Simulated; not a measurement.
# BSiGeH+ (doublet): correlated methods under varied settings

What do other methods and options give for BSiGeH+ (doublet) at this geometry, and how long do they take?

The runs use an electronic-structure code, Gaussian basis; the settings change from run to run.

18 further runs of the same task are left out: 4 that didn't finish, 14 set aside as unsound or not needed.

## (1) What is computed

The geometry is a PBE0/def2-TZVP stationary point (not a proven minimum) of the parent state, kept for this charge and spin. No spin-orbit coupling is included. The filled d shell of Ge may be among the frozen orbitals whatever the setting's name suggests; the logs give the count.

4 atoms, charge 1, spin multiplicity 2.

Atoms are counted from 1 here; the program's logs count them from 0.

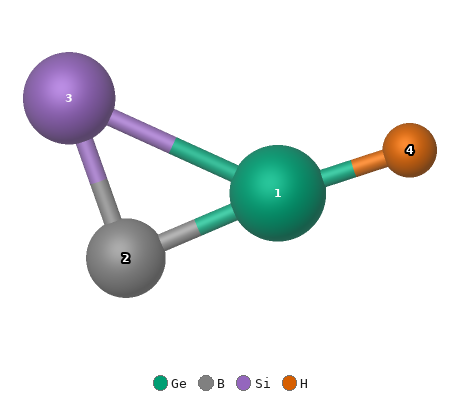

The geometry (germanium teal, boron grey, silicon purple, hydrogen orange); atoms are numbered from 1 in the order of the file.

## (2) MP2 on UHF/6-31G

in.yaml reads:

```yaml
crystal:
  periodic: [false, false, false]
  atoms:
    - {symbol: Ge, position_ang: [0.000000, -0.055980, 0.745454]}
    - {symbol: B, position_ang: [0.000000, 1.181124, -0.592218]}
    - {symbol: Si, position_ang: [0.000000, -0.274288, -1.770241]}
    - {symbol: H, position_ang: [0.000000, -0.991342, 1.955236]}
basis:
  gaussian: {orbitals: 6-31G, point_charges: [{charge: 1.00, position_ang: [4.592, -0.480, -0.646]}]}
total_charge: 1
magnetization: {spin_polarized: true, initial_magnetization: 1}
correlation: {method: mp2, electrons: outside_noble_gas}
scf: {lower_state_search: light}
output: {forces: true}
```

The run is started by

```bash
dft run in.yaml --threads 1 --pin off --events-out ev --progress --plain --max-ram 2393MiB
```

The log of the run:

```text
Functional definition: HF
  name "HF"
  cite "Fock, Z. Phys. 61, 126 (1930) doi:10.1007/BF01340294"
  parent pbe
  exchange = exact_x
  correlation = 0
548 factors; integrals over basis functions are off by at most 3.9e-4 eV
mean field evaluation 1: about -64996.6424 eV, gradient 1.1e1 eV
mean field evaluation 2: about -64996.7410 eV, gradient 1.0e1 eV
mean field evaluation 4: about -64997.8816 eV, gradient 2.0e0 eV
mean field evaluation 8: about -64998.0062 eV, gradient 2.7e-1 eV
mean field evaluation 16: about -64998.0143 eV, gradient 3.2e-2 eV
mean field evaluation 32: about -64998.0273 eV, gradient 1.4e-4 eV
mean field evaluation 64: about -64998.0119 eV, gradient 4.9e-2 eV
mean field evaluation 96: about -64997.8959 eV, gradient 5.7e-1 eV
mean field -64998.02726193 eV, -2388.6334446305 hartree, gradient 9.6e-6 eV, S^2 1.039707; 8 other end points of the search recorded, 0 dependent functions left out
20 core orbitals not correlated: weight in the atoms' cores, before any rotation towards them, 0.996 or more for the frozen orbitals, at most 0.001 for the correlated occupied ones
reference -64998.02726193 eV, -2388.6334446305 hartree; 6, 5 occupied and 27, 28 virtual orbitals, 548 factors
second order -4.10402578 eV of doubles, -0.00000000 eV of singles
the calculation of the forces begins
Total energy: -65002.13128771 eV, -2388.7842647961 hartree
Atom 0 at     0.000000    -0.055980     0.745454 Å, force     0.059391    -2.709311     0.577337 eV/Å
Atom 1 at     0.000000     1.181124    -0.592218 Å, force    -0.103899     0.306967    -2.363260 eV/Å
Atom 2 at     0.000000    -0.274288    -1.770241 Å, force    -0.283505     1.695822     1.177725 eV/Å
Atom 3 at     0.000000    -0.991342     1.955236 Å, force    -0.064661     0.744124     0.558637 eV/Å
Dipole moment:    -0.505651     0.463281    -0.565788 e Å
```

It took 4.5 s on 1 thread of Arm Neoverse V2, shared host.

From the report: ⟨S²⟩ of the determinant 1.040 (pure doublet: 0.75).

## (3) CISD/STO-3G

in.yaml reads:

```yaml
crystal:
  periodic: [false, false, false]
  atoms:
    - {symbol: Ge, position_ang: [0.000000, -0.055980, 0.745454]}
    - {symbol: B, position_ang: [0.000000, 1.181124, -0.592218]}
    - {symbol: Si, position_ang: [0.000000, -0.274288, -1.770241]}
    - {symbol: H, position_ang: [0.000000, -0.991342, 1.955236]}
basis:
  gaussian: {orbitals: STO-3G, fitting: {mean_field: def2-universal-jkfit}}
total_charge: 1
magnetization: {spin_polarized: false, initial_magnetization: 1}
correlation: {active_space: {ras: {orbitals: [5, 1, 7], electrons: 11, max_holes: 2, max_particles: 2}, fixed_orbitals: true}}
```

The command is unchanged.

The log of the run:

```text
Functional definition: HF
  name "HF"
  cite "Fock, Z. Phys. 61, 126 (1930) doi:10.1007/BF01340294"
  parent pbe
  exchange = exact_x
  correlation = 0
487 factors; integrals over basis functions are off by at most 1.6e-2 eV
mean field evaluation 1: about -64270.3372 eV, gradient 1.4e1 eV
mean field evaluation 2: about -64270.8412 eV, gradient 1.2e1 eV
mean field evaluation 4: about -64271.6933 eV, gradient 8.0e-1 eV
mean field evaluation 8: about -64271.7149 eV, gradient 1.9e-6 eV
mean field evaluation 16: about -64271.7149 eV, gradient 2.1e-2 eV
mean field evaluation 32: about -64271.7149 eV, gradient 3.6e-3 eV
mean field -64271.85753249 eV, -2361.9471992893 hartree, gradient 2.3e-6 eV, S^2 0.750000; 7 other end points of the search recorded, 0 dependent functions left out
reference -64271.85753249 eV, -2361.9471992893 hartree; 26, 25 occupied and 7, 8 virtual orbitals, 487 factors
state -64275.14744529 eV, -2362.0681013546 hartree
Total energy: -64275.14744529 eV, -2362.0681013546 hartree
```

It took 1.9 s on 1 thread of Arm Neoverse V2, shared host.

From the report: 1,808 determinants.

## (4) BCCD(T) on ROHF/STO-3G

in.yaml reads:

```yaml
crystal:
  periodic: [false, false, false]
  atoms:
    - {symbol: Ge, position_ang: [0.000000, -0.055980, 0.745454]}
    - {symbol: B, position_ang: [0.000000, 1.181124, -0.592218]}
    - {symbol: Si, position_ang: [0.000000, -0.274288, -1.770241]}
    - {symbol: H, position_ang: [0.000000, -0.991342, 1.955236]}
basis:
  gaussian: {orbitals: STO-3G, point_charges: [{charge: -0.50, position_ang: [2.637, 0.542, 0.945]}]}
total_charge: 1
magnetization: {spin_polarized: false, initial_magnetization: 1}
correlation: {method: bccd_t, electrons: all}
scf: {lower_state_search: light}
output: {forces: true}
```

Launched as before.

The log of the run, shortened:

```text
Functional definition: HF
  name "HF"
  cite "Fock, Z. Phys. 61, 126 (1930) doi:10.1007/BF01340294"
  parent pbe
[...]
353 factors; integrals over basis functions are off by at most 9.2e-5 eV
[...]
mean field -64274.34635145 eV, -2362.0386616992 hartree, gradient 2.4e-6 eV, S^2 0.750000; 9 other end points of the search recorded, 0 dependent functions left out
[...]
determinant -64274.34635145 eV, -2362.0386616992 hartree, with singles and doubles -64278.75572776 eV, -2362.2007032898 hartree
determinant -64273.90850155 eV, -2362.0225710120 hartree, with singles and doubles -64278.94614567 eV, -2362.2077010189 hartree
determinant -64272.71970094 eV, -2361.9788833956 hartree, with singles and doubles -64277.58951463 eV, -2362.1578457475 hartree
determinant -64274.34635145 eV, -2362.0386616992 hartree, with singles and doubles -64278.71651195 eV, -2362.1992621354 hartree
determinant -64273.90850155 eV, -2362.0225710120 hartree, with singles and doubles -64279.00476562 eV, -2362.2098552623 hartree
[...]
unrestricted determinant -64274.56601339 eV, -2362.0467341266 hartree, S^2 1.2079
reference -64273.90850155 eV, -2362.0225710120 hartree; 26, 25 occupied and 7, 8 virtual orbitals, 353 factors
second order -4.33081775 eV of doubles, -0.07240872 eV of singles
cycle   1  -5.01315405 eV  change    8.3e-2 eV  update   9.5e-2
[...]
cycle  36  -5.09011538 eV  change   -4.0e-7 eV  update   5.4e-6
perturbative correction -0.40823042 eV, -0.0150021912 hartree
[...]
Total energy: -64279.40684735 eV, -2362.2246314933 hartree
Atom 0 at     0.000000    -0.055980     0.745454 Å, force     0.555325     0.151681    -1.820270 eV/Å
Atom 1 at     0.000000     1.181124    -0.592218 Å, force     0.008608    -2.152613     0.697804 eV/Å
Atom 2 at     0.000000    -0.274288    -1.770241 Å, force     0.091677     1.151689     2.185156 eV/Å
Atom 3 at     0.000000    -0.991342     1.955236 Å, force     0.066351     1.040047    -0.946672 eV/Å
Dipole moment:     0.118715    -0.160693    -0.330272 e Å
```

Wall time 28 s (1 thread of Arm Neoverse V2, shared host); peak memory 0.25 GiB.

From the report: correlation -5.4983 eV; largest double amplitude 0.11.

## (5) CCSD(T) on ROHF/def2-SVP

in.yaml reads:

```yaml
crystal:
  periodic: [false, false, false]
  atoms:
    - {symbol: Ge, position_ang: [0.000000, -0.055980, 0.745454]}
    - {symbol: B, position_ang: [0.000000, 1.181124, -0.592218]}
    - {symbol: Si, position_ang: [0.000000, -0.274288, -1.770241]}
    - {symbol: H, position_ang: [0.000000, -0.991342, 1.955236]}
basis:
  gaussian: {orbitals: def2-SVP}
total_charge: 1
magnetization: {spin_polarized: false, initial_magnetization: 1}
correlation: {method: ccsd_t, electrons: outside_noble_gas}
```

Launched as before.

The log of the run, shortened:

```text
Functional definition: HF
  name "HF"
  cite "Fock, Z. Phys. 61, 126 (1930) doi:10.1007/BF01340294"
  parent pbe
[...]
678 factors; integrals over basis functions are off by at most 1.3e-3 eV
[...]
mean field -65001.20994695 eV, -2388.7504061480 hartree, gradient 1.7e-6 eV, S^2 0.750000; 11 other end points of the search recorded, 0 dependent functions left out
[...]
determinant -65001.20994695 eV, -2388.7504061480 hartree, with singles and doubles -65008.34778814 eV, -2389.0127169732 hartree
determinant -65001.10458662 eV, -2388.7465342272 hartree, with singles and doubles -65007.90009260 eV, -2388.9962644657 hartree
determinant -65000.01721700 eV, -2388.7065741308 hartree, with singles and doubles -65007.09596429 eV, -2388.9667132954 hartree
determinant -64998.11578312 eV, -2388.6366977245 hartree, with singles and doubles -65004.48906311 eV, -2388.8709114443 hartree
determinant -64997.92398483 eV, -2388.6296492671 hartree, with singles and doubles -65005.37905731 eV, -2388.9036181277 hartree
determinant -65001.20994695 eV, -2388.7504061480 hartree, with singles and doubles -65008.34948750 eV, -2389.0127794236 hartree
determinant -65001.10458662 eV, -2388.7465342272 hartree, with singles and doubles -65007.89975244 eV, -2388.9962519650 hartree
20 core orbitals not correlated: weight in the atoms' cores, before any rotation towards them, 0.999 or more for the frozen orbitals, at most 0.001 for the correlated occupied ones
reference -65001.20994695 eV, -2388.7504061480 hartree; 6, 5 occupied and 43, 44 virtual orbitals, 678 factors
second order -6.42560197 eV of doubles, -0.09006600 eV of singles
cycle   1  -7.13953914 eV  change    1.4e-6 eV  update   4.9e-6
perturbative correction -0.54959308 eV, -0.0201971732 hartree
Total energy: -65008.89907917 eV, -2389.0329765451 hartree
```

Wall time 20 s (1 thread of Arm Neoverse V2, shared host).

From the report: correlation -7.6891 eV; T1 0.038; largest double amplitude 0.10.

## (6) The runs in one table

```csv
level,correlated,functions,energy (eV),time
MP2 on UHF/6-31G (beside a point charge),outside noble gas,53,-65002.1313,4.5 s
CISD/STO-3G,outside noble gas,33,-64275.1474,1.9 s
BCCD(T) on ROHF/STO-3G (beside a point charge),all,33,-64279.4068,28 s
CCSD(T) on ROHF/def2-SVP,outside noble gas,69,-65008.8991,20 s
```

## (7) Results

| quantity | value |
| --- | --- |
| runs | 4 |
| quickest | CISD/STO-3G, 1.9 s |
| slowest | BCCD(T) on ROHF/STO-3G (beside a point charge), 28 s |

What this shows: Total energies in different bases, with other cores or another treatment of relativity can't be set against each other. BCCD(T) on ROHF/STO-3G (beside a point charge) took 15 times as long as CISD/STO-3G; the jobs differ in more than the method.
